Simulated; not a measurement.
Single-point calculation of FeCo3

The run: single-point calculation of FeCo3 (4 atoms in the cell). Method and program: DFT, LDA, plane waves, PAW, PAW set soft_1, spin-polarised.

The structure derives from a Materials Project entry. Figures and captions count atoms from 1; the log counts them from 0 in places.

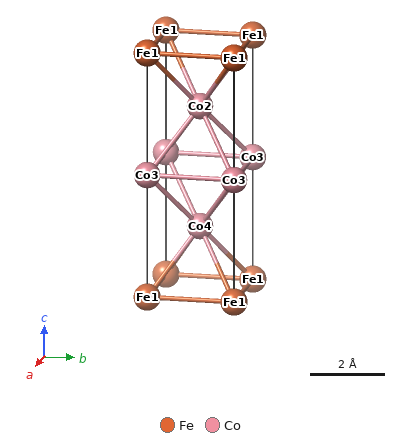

The structure as given in the input (ball-and-stick view of the cell of the calculation, seen slightly off an axis; atoms are numbered from 1 in the order of the input). Near neighbours in the crystal (not all of them lie inside the picture): Fe has 8 Co at 2.45 Å and 4 Fe at 2.42 Å; Co has 8 Co at 2.41 to 2.42 Å and 4 Fe at 2.45 Å; Co has 12 Co at 2.41 to 2.42 Å.

## Input file
```yaml
crystal:
  lattice:
    - [2.4234818707, 0.0, 0.0]
    - [0.0, 2.4234818707, 0.0]
    - [0.0, 0.0, 6.9026702894]
  atoms:
    - { symbol: Fe, position: [0.0, 0.0, 0.0], spin: 2.55 }
    - { symbol: Co, position: [0.5, 0.5, 0.7458631538], spin: 1.78 }
    - { symbol: Co, position: [0.0, 0.0, 0.5], spin: 1.84 }
    - { symbol: Co, position: [0.5, 0.5, 0.2541368462], spin: 1.78 }
kpoints:
  mp_grid: { grid: [18, 18, 6] }
hamiltonian:
  xc: lda
  pseudopotentials: { kind: paw, paw: { folder: soft_1 } }
scf:
  occupations: { method: tetrahedron_uncorrected }
  mixing: { preconditioner: resta }
output:
  forces: true
  eigenvalues: true
  stress: true
magnetization:
  spin_polarized: true
```

Launched with:
```bash
dft run input.yaml --threads 4 --pin off --max-ram 8192MiB --backend cpu --events-out ev --progress --plain --runs-dir out
```

## What the program printed
```
Warning: [file] the record states the generating functional pbe (its physics header spells it `PBE`), which answers neither for hamiltonian.xc's functional nor for the lda family's — results may be inconsistent (PPs are generated against a specific XC)
Warning: [file] the record states the generating functional pbe (its physics header spells it `PBE`), which answers neither for hamiltonian.xc's functional nor for the lda family's — results may be inconsistent (PPs are generated against a specific XC)
Engine: dft, x86_64-unknown-linux-gnu
Pseudopotentials: kind: paw
Pseudopotential: Fe, paw, valence charge 16, recommended cutoff 420 eV (normal), [file]
Pseudopotential: Co, paw, valence charge 17, recommended cutoff 420 eV (normal), [file]
Functional definition: SPW92
  exchange = slater_x
  correlation = pw_c
Crystal: 4 atoms, lattice volume = 40.541 Å³
Basis set: ecut = 420 eV, 783 PW (Γ)
Bands: 45, of which v1, the nominal top of the filled ones, is band 34 counted from 1 (33 counted from 0)
Symmetry: 16 space group operations
Space group: P4/mmm (ITA 123), of the structure as read, at distance tolerance 3.4e-5 Å
Magnetic group: BNS 123.339 (UNI 999), of the structure as read, at distance tolerance 3.4e-5 Å
k-points: 220 of 1944
Non-local potential: Fe, projectors of the file, l = 0: 3, l = 1: 2, l = 2: 3, l = 3: 1
Non-local potential: Co, projectors of the file, l = 0: 3, l = 1: 2, l = 2: 3, l = 3: 1
PAW form: soft (Blöchl's): semilocal exchange-correlation on the pseudo side does not see the compensation charge
PAW frozen core: Fe, regenerated for the run's functional, and the local potential with it (the file was generated under x = pbe(κ = 0.804, μ = 0.2195149727645171), c = pbe(β = 0.06672455060314922))
PAW frozen core: Co, regenerated for the run's functional, and the local potential with it (the file was generated under x = pbe(κ = 0.804, μ = 0.2195149727645171), c = pbe(β = 0.06672455060314922))
PAW one-centre angular grid: Fe, 590 points (default); XC on 64 Gauss nodes
PAW one-centre angular grid: Co, 590 points (default); XC on 64 Gauss nodes
Initial density: superposition of atomic densities (chi_scale 0.1, normalization cell)
Starting moments: Σ|m| = 7.95 μB on 4 of 4 sites
Initial wavefunctions: pseudopotential atomic-orbital guess
Functional: x = slater, c = lda
iter 1 solved again at ethr=2.11e-3 eV; its pass at ethr=3.10e-3 eV (dr2=1.41e0 eV) is discarded
SCF iter   1: F=—  HF=-19607.965978 eV  |F-HF|=—  |Δ(HF+E_count)|=         —  Δρ=5.05e-2 (↑5.05e-2 ↓3.61e-2)  dr2=1.42e0  dr2_m=2.65e-1  M=6.571 μB ∫|m|=6.668 μB  β_m=0.30  ethr=2.11e-3  ⟨swp⟩=1.0  Hψ=89949  notcnv=0
preconditioner: resta → none: no Penn estimate of ε∞ (the spectrum reads as a metal's or leaves no empty band), so the residual is mixed unfiltered; type scf.mixing.eps_inf to filter at a value of your own  [metal: no gap  ℏωp=34.5 eV]
SCF iter   2: F=—  HF=-19608.255677 eV  |F-HF|=—  |Δ(HF+E_count)|=   2.90e-1  Δρ=1.14e-1 (↑3.85e-2 ↓1.14e-1)  dr2=9.50e0  dr2_m=6.60e-1  M=6.764 μB ∫|m|=6.900 μB  β_m=0.30  ethr=2.11e-3  ⟨swp⟩=3.0  Hψ=36160  notcnv=0  defer=11
SCF iter   3: F=—  HF=-19608.600465 eV  |F-HF|=—  |Δ(HF+E_count)|=   3.45e-1  Δρ=1.47e-1 (↑8.97e-2 ↓1.47e-1)  dr2=2.10e1  dr2_m=1.38e0  M=5.639 μB ∫|m|=5.841 μB  β_m=0.30  ethr=2.11e-3  ⟨swp⟩=3.1  Hψ=31107  notcnv=0  defer=1539
SCF iter   4: F=—  HF=-19608.637276 eV  |F-HF|=—  |Δ(HF+E_count)|=   3.68e-2  Δρ=1.28e-1 (↑7.51e-2 ↓1.28e-1)  dr2=2.66e1  dr2_m=3.35e-1  M=6.143 μB ∫|m|=6.349 μB  β_m=0.30  ethr=2.11e-3  ⟨swp⟩=2.9  Hψ=27957  notcnv=0  defer=1616
SCF iter   5: F=—  HF=-19608.013863 eV  |F-HF|=—  |Δ(HF+E_count)|=   6.23e-1  Δρ=2.03e-2 (↑2.03e-2 ↓1.96e-2)  dr2=6.27e-1  dr2_m=1.99e-2  M=6.217 μB ∫|m|=6.429 μB  β_m=0.30  ethr=2.11e-3  ⟨swp⟩=2.1  Hψ=25988  notcnv=0  defer=1650
SCF iter   6: F=—  HF=-19608.056306 eV  |F-HF|=—  |Δ(HF+E_count)|=   4.24e-2  Δρ=3.49e-2 (↑9.84e-3 ↓3.49e-2)  dr2=8.05e-1  dr2_m=1.05e-1  M=6.258 μB ∫|m|=6.483 μB  β_m=0.30  ethr=9.36e-4  ⟨swp⟩=2.3  Hψ=22022  notcnv=0  defer=1639
SCF iter   7: F=—  HF=-19608.041917 eV  |F-HF|=—  |Δ(HF+E_count)|=   1.44e-2  Δρ=9.85e-3 (↑8.24e-3 ↓9.85e-3)  dr2=5.83e-2  dr2_m=2.10e-2  M=6.303 μB ∫|m|=6.538 μB  β_m=0.30  ethr=9.36e-4  ⟨swp⟩=2.0  Hψ=21220  notcnv=0  defer=1634
SCF iter   8: F=—  HF=-19608.044532 eV  |F-HF|=—  |Δ(HF+E_count)|=   2.61e-3  Δρ=6.19e-3 (↑6.19e-3 ↓5.72e-3)  dr2=1.95e-3  dr2_m=1.27e-2  M=6.326 μB ∫|m|=6.571 μB  β_m=0.30  ethr=8.70e-5  ⟨swp⟩=2.0  Hψ=21935  notcnv=0  defer=1626
Mixer restart at iter 8: flushing history
spin-set hold released at iteration 8 (site moments contracting): the magnetisation degrees of freedom join the quasi-Newton model from the next iteration; the mixer history was flushed
SCF iter   9: F=—  HF=-19608.048767 eV  |F-HF|=—  |Δ(HF+E_count)|=   4.24e-3  Δρ=9.80e-3 (↑6.27e-3 ↓9.80e-3)  dr2=8.17e-2  dr2_m=1.08e-2  M=6.348 μB ∫|m|=6.602 μB  β_m=0.30  ethr=2.91e-6  ⟨swp⟩=3.0  Hψ=31317  notcnv=0  defer=1626
SCF iter  10: F=—  HF=-19608.128738 eV  |F-HF|=—  |Δ(HF+E_count)|=   8.00e-2  Δρ=5.23e-2 (↑1.85e-2 ↓5.23e-2)  dr2=2.89e0  dr2_m=1.37e-1  M=6.173 μB ∫|m|=6.431 μB  β_m=0.02  ethr=2.91e-6  ⟨swp⟩=4.1  Hψ=47086  notcnv=0  defer=1625  recentre
SCF iter  11: F=—  HF=-19608.046721 eV  |F-HF|=—  |Δ(HF+E_count)|=   8.20e-2  Δρ=5.33e-3 (↑4.79e-3 ↓5.33e-3)  dr2=2.56e-3  dr2_m=9.16e-3  M=6.345 μB ∫|m|=6.600 μB  β_m=0.01  ethr=2.91e-6  ⟨swp⟩=3.8  Hψ=45380  notcnv=0  defer=1632
SCF iter  12: F=—  HF=-19608.047132 eV  |F-HF|=—  |Δ(HF+E_count)|=   4.11e-4  Δρ=4.49e-3 (↑4.49e-3 ↓3.74e-3)  dr2=4.20e-4  dr2_m=6.21e-3  M=6.338 μB ∫|m|=6.596 μB  β_m=0.02  ethr=2.91e-6  ⟨swp⟩=2.0  Hψ=21851  notcnv=0  defer=1634
SCF iter  13: F=—  HF=-19608.048257 eV  |F-HF|=—  |Δ(HF+E_count)|=   1.13e-3  Δρ=3.42e-3 (↑3.20e-3 ↓3.42e-3)  dr2=5.42e-4  dr2_m=4.00e-3  M=6.346 μB ∫|m|=6.612 μB  β_m=0.05  ethr=6.27e-7  ⟨swp⟩=2.2  Hψ=25273  notcnv=0  defer=1634
SCF iter  14: F=—  HF=-19608.049307 eV  |F-HF|=—  |Δ(HF+E_count)|=   1.05e-3  Δρ=2.27e-3 (↑1.26e-3 ↓2.27e-3)  dr2=7.73e-4  dr2_m=1.06e-3  M=6.371 μB ∫|m|=6.655 μB  β_m=0.53  ethr=6.27e-7  ⟨swp⟩=2.9  Hψ=31724  notcnv=0  defer=1634
SCF iter  15: F=—  HF=-19608.049865 eV  |F-HF|=—  |Δ(HF+E_count)|=   5.58e-4  Δρ=3.24e-3 (↑1.07e-3 ↓3.24e-3)  dr2=7.02e-3  dr2_m=8.51e-4  M=6.403 μB ∫|m|=6.687 μB  β_m=0.53  ethr=6.27e-7  ⟨swp⟩=3.0  Hψ=34265  notcnv=0  defer=1634  recentre
SCF iter  16: F=—  HF=-19608.049615 eV  |F-HF|=—  |Δ(HF+E_count)|=   2.51e-4  Δρ=1.22e-3 (↑1.22e-3 ↓7.94e-4)  dr2=1.08e-4  dr2_m=3.52e-4  M=6.414 μB ∫|m|=6.698 μB  β_m=0.77  ethr=6.27e-7  ⟨swp⟩=3.4  Hψ=38425  notcnv=0  defer=1634
SCF iter  17: F=—  HF=-19608.049776 eV  |F-HF|=—  |Δ(HF+E_count)|=   1.62e-4  Δρ=1.85e-3 (↑9.33e-4 ↓1.85e-3)  dr2=2.57e-3  dr2_m=3.68e-4  M=6.440 μB ∫|m|=6.726 μB  β_m=0.88  ethr=1.61e-7  ⟨swp⟩=2.9  Hψ=30641  notcnv=0  defer=1634  recentre
SCF iter  18: F=—  HF=-19608.049840 eV  |F-HF|=—  |Δ(HF+E_count)|=   6.36e-5  Δρ=1.43e-3 (↑6.79e-4 ↓1.43e-3)  dr2=1.23e-3  dr2_m=1.05e-4  M=6.450 μB ∫|m|=6.737 μB  β_m=0.71  ethr=1.61e-7  ⟨swp⟩=3.2  Hψ=39603  notcnv=0  defer=1634
SCF iter  19: F=—  HF=-19608.050273 eV  |F-HF|=—  |Δ(HF+E_count)|=   4.34e-4  Δρ=4.43e-3 (↑1.46e-3 ↓4.43e-3)  dr2=1.26e-2  dr2_m=8.93e-4  M=6.447 μB ∫|m|=6.733 μB  β_m=0.44  ethr=1.61e-7  ⟨swp⟩=3.9  Hψ=46043  notcnv=0  defer=1634  recentre
SCF iter  20: F=—  HF=-19608.049727 eV  |F-HF|=—  |Δ(HF+E_count)|=   5.46e-4  Δρ=1.63e-4 (↑1.63e-4 ↓1.17e-4)  dr2=1.95e-6  dr2_m=6.94e-6  M=6.458 μB ∫|m|=6.744 μB  β_m=0.72  ethr=1.61e-7  ⟨swp⟩=3.5  Hψ=41192  notcnv=0  defer=1634
SCF iter  21: F=—  HF=-19608.049751 eV  |F-HF|=—  |Δ(HF+E_count)|=   2.31e-5  Δρ=6.79e-4 (↑4.66e-4 ↓6.79e-4)  dr2=7.25e-4  dr2_m=3.08e-5  M=6.458 μB ∫|m|=6.745 μB  β_m=0.72  ethr=2.91e-9  ⟨swp⟩=3.6  Hψ=43258  notcnv=0  defer=1634
SCF iter  22: F=—  HF=-19608.049740 eV  |F-HF|=—  |Δ(HF+E_count)|=   1.09e-5  Δρ=5.87e-4 (↑3.50e-4 ↓5.87e-4)  dr2=2.61e-4  dr2_m=2.87e-5  M=6.462 μB ∫|m|=6.749 μB  β_m=0.50  ethr=2.91e-9  ⟨swp⟩=4.0  Hψ=47577  notcnv=0  defer=1634
SCF iter  23: F=—  HF=-19608.049729 eV  |F-HF|=—  |Δ(HF+E_count)|=   1.08e-5  Δρ=2.20e-4 (↑8.48e-5 ↓2.20e-4)  dr2=3.45e-5  dr2_m=2.90e-6  M=6.462 μB ∫|m|=6.749 μB  β_m=0.35  ethr=2.91e-9  ⟨swp⟩=3.5  Hψ=40777  notcnv=0  defer=1634
SCF iter  24: F=—  HF=-19608.049728 eV  |F-HF|=—  |Δ(HF+E_count)|=   1.31e-6  Δρ=5.32e-5 (↑5.80e-6 ↓5.32e-5)  dr2=1.59e-6  dr2_m=2.35e-7  M=6.461 μB ∫|m|=6.748 μB  β_m=0.43  ethr=2.91e-9  ⟨swp⟩=2.8  Hψ=28980  notcnv=0  defer=1634
SCF iter  25: F=—  HF=-19608.049728 eV  |F-HF|=—  |Δ(HF+E_count)|=   1.71e-8  Δρ=3.47e-5 (↑7.10e-6 ↓3.47e-5)  dr2=9.48e-7  dr2_m=9.15e-8  M=6.461 μB ∫|m|=6.748 μB  β_m=0.46  ethr=2.38e-9  ⟨swp⟩=1.0  Hψ=18179  notcnv=0  defer=1634
iter 26 met the thresholds in force, and the SCF goes on: an eigenvalue changes by 24.38 meV, over its tolerance of 10.00 meV (output.eigenvalues, Limitations)
SCF iter  26: F=-19608.049728 eV  HF=-19608.049728 eV  |F-HF|=2.80e-8  |Δ(HF+E_count)|=   1.57e-8  Δρ=6.83e-6 (↑3.11e-6 ↓6.83e-6)  dr2=3.02e-8  dr2_m=4.37e-9  M=6.461 μB ∫|m|=6.748 μB  β_m=0.51  ethr=1.49e-10  ⟨swp⟩=5.9  Hψ=77484  notcnv=0
iter 27 met the thresholds in force, and the SCF goes on: an eigenvalue changes by 24.38 meV, over its tolerance of 10.00 meV (output.eigenvalues, Limitations)
SCF iter  27: F=-19608.049728 eV  HF=-19608.049728 eV  |F-HF|=2.25e-8  |Δ(HF+E_count)|=  2.33e-10  Δρ=4.08e-6 (↑2.84e-6 ↓4.08e-6)  dr2=2.30e-8  dr2_m=1.78e-9  M=6.461 μB ∫|m|=6.748 μB  β_m=0.45  ethr=4.51e-11  ⟨swp⟩=1.7  Hψ=44456  notcnv=0
SCF iter  28: F=-19608.049728 eV  HF=-19608.049728 eV  |F-HF|=4.45e-9  |Δ(HF+E_count)|=  4.37e-10  Δρ=2.90e-6 (↑7.02e-7 ↓2.90e-6)  dr2=4.77e-9  dr2_m=5.89e-10  M=6.461 μB ∫|m|=6.748 μB  ethr=3.43e-11  ⟨swp⟩=1.9  Hψ=45389  notcnv=0
SCF 1 converged in 28 iterations: F = -19608.049728 eV  dr2 = 4.77e-9
  greatest PAW one-centre occupation: 1.002 electrons in one spin orbital (limit 2), on the Co atom at site 2 (counted from 0), in its partial waves of l = 1
```

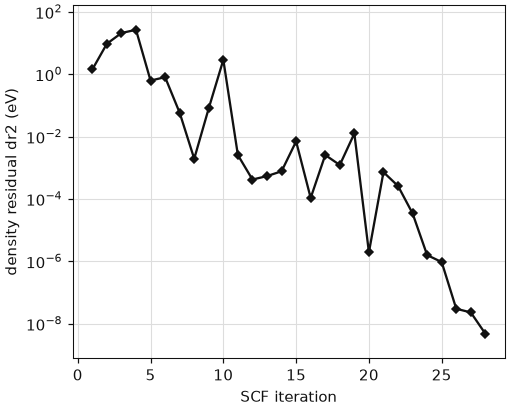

Convergence of the self-consistent field: density residual dr2 against the SCF iteration. The residual falls unevenly and jumps up by a factor of two or more 8 times on the way down.

```
SCF converged after 28 iterations
an eigenvalue changed by more than its tolerance at an iteration that met the thresholds in force, so the SCF went on 2 times: the last check found none over its tolerance
Magnetization: 6.4613 μB (36.7306 up, 30.2694 down)
Absolute magnetization: 6.7529 μB (∫|ρ↑−ρ↓|, with the PAW one-centre terms)
Spin contamination: 0.0629 ħ² per cell (⟨S²⟩ above its minimum at these occupations)
Per-site moments (μB) at R_I (Å): [(2.0403968119245266, 0.99968627166375), (1.4739161208959954, 0.9948711826537142), (1.5845580535454047, 0.9948711826537142), (1.4739161208959957, 0.9948711826537142)]
Free energy (F): -19608.049728 eV
Harris-Foulkes:  -19608.049728 eV  (|F-HF|=4.45e-9)
Internal energy: -19608.049474 eV  (E = F + TS)
E sigma→0 (E₀):  -19608.049728 eV
Entropy (-TS):   -0.000254 eV (-0.063 meV/atom)
Fermi energy:    20.037131 eV
--- Per-component energies (eV) ---
  E_band       = -840.705652
  E_kinetic    = 1215.221497
  E_local      = -9677.897053  (includes V_loc(G=0)·N_el)
  E_nonlocal   = 1608.236847
  E_hartree    = 4251.160939
  E_xc         = -389.418797
  E_vxc        = -503.153368  (∫ρ·V_xc dr)
  E_paw        = -5843.311826  (= ΣΔE_a)
  E_vpaw       = -1985.433446  (= ΣTr[D̂ρ^β])
  E_aug_tail   = -0.001109  (compensation charges beyond the density's cutoff)
  E_ewald      = -10773.696261
  E_core_change = 1.656290  (= ΣΔE_core)
  E_smearing   = -0.000254  (= −TS)
  E_closure    = -0.000000  (closes the sum)
  Σ components = -19608.049728   (vs F -19608.049728, Δ=0.00e0)
--- Forces (eV/Å), atoms counted from 1 ---
  atom   1  Fe     0.00000000     0.00000000     0.00000000
  atom   2  Co     0.00000000     0.00000000     0.01303928
  atom   3  Co    -0.00000000    -0.00000000     0.00000000
  atom   4  Co     0.00000000     0.00000000    -0.01303928
  max |Σ_I F_I| component: 1.73e-18 eV/Å
--- Stress (GPa, compression-positive) ---
        0.077176       0.000000       0.000000
        0.000000       0.077176       0.000000
        0.000000       0.000000       0.009046
  P = ⅓ Tr σ = 0.0545 GPa (0.545 kbar)
--- Band table (eV; the first three rows and the last of 440) ---
  k-point 0 ↑: bands = ["-75.1963", "-75.0151", "-75.0067", "-67.1940", "-38.9468", "-38.7559", "-38.7559", "-38.6839", "-38.5991", "-38.5720", "-38.5720", "-38.5532", "-38.5532", "-33.6395", "-33.4407", "-33.4407", "10.6370", "13.5643", "13.5978", "14.4802", "15.1704", "16.2430", "16.2507", "17.4345", "17.4545", "17.4545", "17.9553", "18.0165", "18.5387", "18.5387", "18.6418", "18.6418", "18.7161", "18.7451", "19.1866", "19.2920", "19.7874", "20.1053", "20.1053", "22.6336", "30.5442", "35.7456", "35.7456", "40.3949", "40.4887"]
  k-point 1 ↑: bands = ["-75.1963", "-75.0152", "-75.0066", "-67.1940", "-38.9466", "-38.7559", "-38.7559", "-38.6846", "-38.5985", "-38.5721", "-38.5721", "-38.5531", "-38.5531", "-33.6395", "-33.4407", "-33.4407", "10.7332", "12.8452", "14.1773", "14.5040", "15.2029", "15.9654", "16.5383", "17.3918", "17.4841", "17.4841", "18.0221", "18.2383", "18.2814", "18.2814", "18.7055", "18.7248", "18.9253", "18.9253", "19.1281", "19.3513", "19.7779", "20.0464", "20.0464", "22.1859", "31.1253", "35.9018", "35.9018", "38.5635", "39.2285"]
  k-point 2 ↑: bands = ["-75.1963", "-75.0153", "-75.0065", "-67.1940", "-38.9463", "-38.7558", "-38.7558", "-38.6860", "-38.5974", "-38.5724", "-38.5724", "-38.5528", "-38.5528", "-33.6395", "-33.4407", "-33.4407", "11.0155", "12.1270", "14.4845", "14.5732", "15.2949", "15.7171", "16.8178", "17.2683", "17.5661", "17.5661", "18.0300", "18.0300", "18.1959", "18.5868", "18.7452", "18.9069", "19.0553", "19.2511", "19.2511", "19.4260", "19.7557", "19.8840", "19.8840", "21.1444", "32.5697", "36.3548", "36.3548", "36.5037", "38.0741"]
  k-point 219 ↓: bands = ["-73.2583", "-73.2125", "-73.2125", "-64.7849", "-37.2128", "-37.2128", "-37.0890", "-37.0890", "-37.0153", "-37.0072", "-37.0072", "-36.9643", "-36.9634", "-31.5341", "-31.5341", "-31.2657", "15.9074", "15.9806", "16.1120", "16.2455", "16.6102", "16.6102", "16.8599", "16.8599", "19.6576", "19.6576", "19.8160", "19.8160", "20.8041", "20.8186", "20.9500", "21.5258", "21.5730", "21.5734", "21.6032", "22.5590", "25.6721", "25.6721", "25.8079", "25.8079", "31.5109", "31.5623", "31.9142", "32.0423", "33.2576"]
```

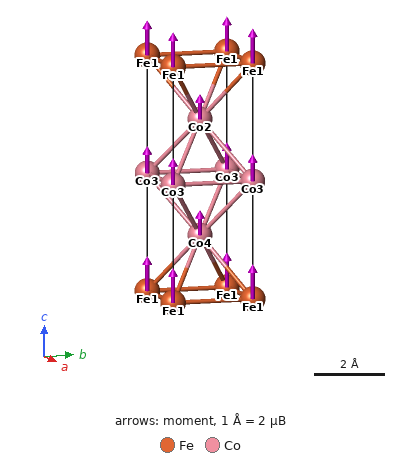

Magnetic moments of the sites as pink arrows (ball-and-stick view of the cell of the calculation, seen slightly off an axis; atoms are numbered from 1 in the order of the input); small moments hardly show. The run is collinear, so the axis drawn is arbitrary. Site moments: Fe1 (2.04 μB); Co3 (1.58 μB); Co2, Co4 (1.47 μB). They are counted near the atoms and needn't add up to the moment of the cell.

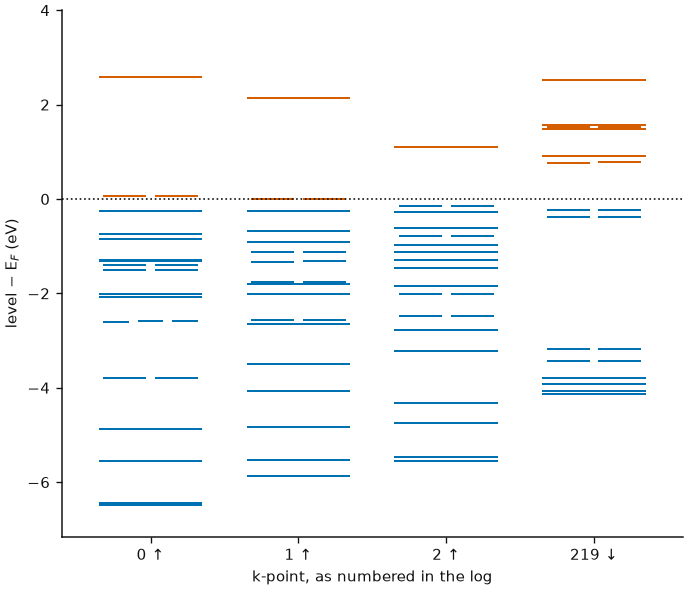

Kohn–Sham levels near the Fermi level (dotted) at the few k-points that the log prints; levels within 0.02 eV of each other stand side by side. The system is metallic on the full mesh.

## Key numbers

- outcome: converged
- space group (tolerance 0.01 Å): P4/mmm (123)
- electrons treated: 67
- free energy: −19608.0497 eV
- Fermi energy: 20.037 eV
- gap on the k-point mesh: none (metallic)
- net moment of the cell: 6.46 μB
- integrated absolute moment: 6.75 μB
- pressure: 0.05 GPa
- largest force (length of the vector): 0.013 eV/Å
- hardware: 4 threads of Intel Xeon (Sapphire Rapids), 32 GiB of memory available, shared host
- wall time: 21 s (CPU time 80 s)
- peak memory: 0.91 GiB

## Remarks

Settings chosen away from the usual ones: scf.mixing.preconditioner set to resta; scf.occupations.width removed; scf.occupations.method set to tetrahedron_uncorrected (from gaussian); basis.ecutwfc removed. The electronic state found may not be the lowest one. Warnings of the run: the PAW datasets were made with another functional.
